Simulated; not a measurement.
# GdSnAu: which moments are parallel?

GdSnAu (space group P6₃mc, No. 186). Collinear spins, PBEsol. Red arrows stand for moments up, blue ones for moments down; the arrows' direction in space is only a way to draw them. Other atoms are drawn small. Thin lines mark a cell that repeats in the calculation.

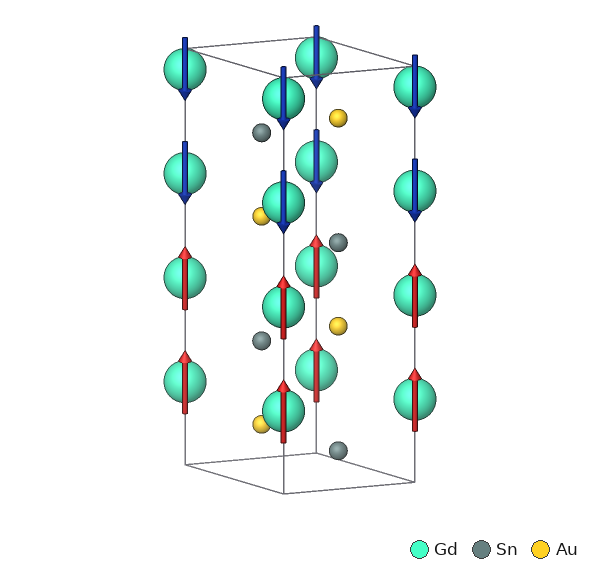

The Gd atoms carry 6.91 μB each, as the program attributes them to the atoms. Counted once each, as many moments point up as down, so the order is antiferromagnetic; the picture shows some atoms more than once. Seen from any one Gd atom, of the 2 Gd at 3.76 Å, 1 is parallel and 1 antiparallel; all six Gd at 4.70 Å are parallel; of the 12 Gd at 6.02 Å, 6 are parallel and 6 antiparallel. Whether this order is the lowest in energy takes runs of other orders to tell.

Cost of the run (SCF, PBEsol, spin-polarised, GdSnAu, 12 atoms, k-mesh 12×12×3, cutoff 420 eV): 3.9 min of wall time on 4 threads of Arm Neoverse V2, shared host.
